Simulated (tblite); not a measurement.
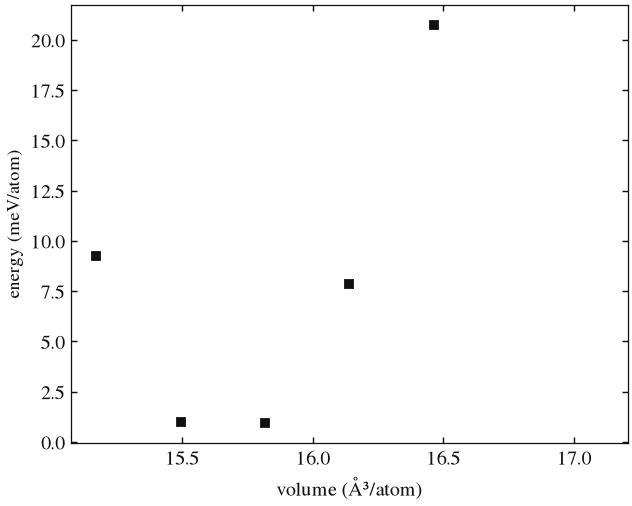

The plot gives the computed energy against volume for NbRu, space group Pm-3m (No. 221).

Cell as given: a = 3.184 Å, b = 3.184 Å, c = 3.184 Å, α = 90.00°, β = 90.00°, γ = 90.00°; 2 atoms.

Calculation (tblite 0.8.0): tight-binding or semiempirical theory, no spin polarisation; energies at scaled volumes of the given cell, shape and fractions fixed, counted from the fit's minimum, third-order Birch-Murnaghan fit. Level: GFN1-xTB.

k mesh 1×1×1; occupations Fermi–Dirac; smearing width 0.05 eV; potentials the method's own minimal valence basis; fixed cell moment 0.037 μB; program settings supercell 3,3,3.

The points at volume 16.79 Å³/atom and 17.11 Å³/atom are left out of the plot. What values does the calculation give there?

| volume (Å³/atom) | energy (meV/atom) |
| --- | --- |
| 16.79 | 38.71 |
| 17.11 | 61.01 |

Caveats: gamma point supercell.

Timing: 8 timed runs behind this took 3.8 to 27 s of wall time each (median 3.9 s), on one thread of Arm Neoverse V2. The hosts were shared, so the times are rough.
